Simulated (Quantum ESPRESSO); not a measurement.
# How the atoms sit in SiC

Moissanite 3C (SiC) (space group F4̄3m, No. 216); a = 4.356 Å. Cell and atoms were relaxed with PBEsol in Quantum ESPRESSO.

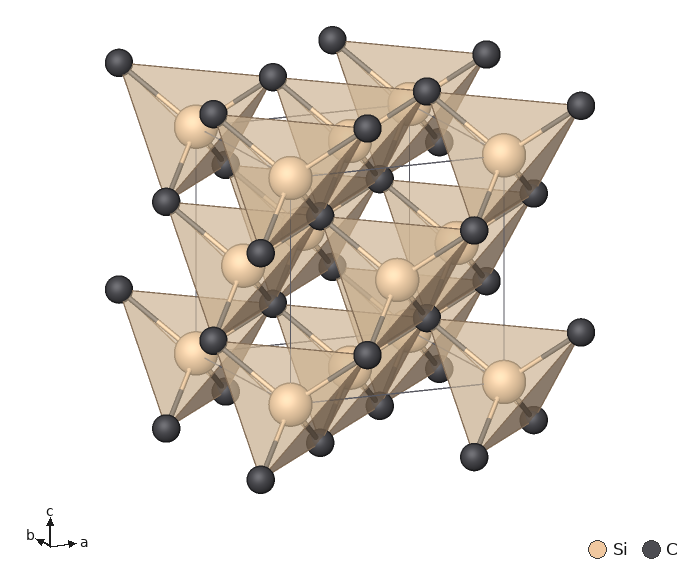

The Si atoms sit inside the shaded polyhedra. Thin lines mark the conventional cell. Atoms beyond the cell are drawn where they complete the neighbours of those inside.

Around each Si lie four C, at the corners of a regular tetrahedron, 1.89 Å away. The SiC₄ tetrahedra share corners with one another. Each C is bound to four Si. Taken together, the bonds run through the whole crystal in three dimensions.

The conventional cell holds 4 formula units in 82.7 Å³, which makes a density of 3.22 g/cm³.

Run time: 4.3 s on 4 MPI ranks of Arm Neoverse V2, shared host (Quantum ESPRESSO's pw.x, cell relaxation, PBEsol, SiC, 2 atoms, k-mesh 8×8×8, cutoff 612.3 eV).

[This study's Quantum ESPRESSO runs used version 7.5.]
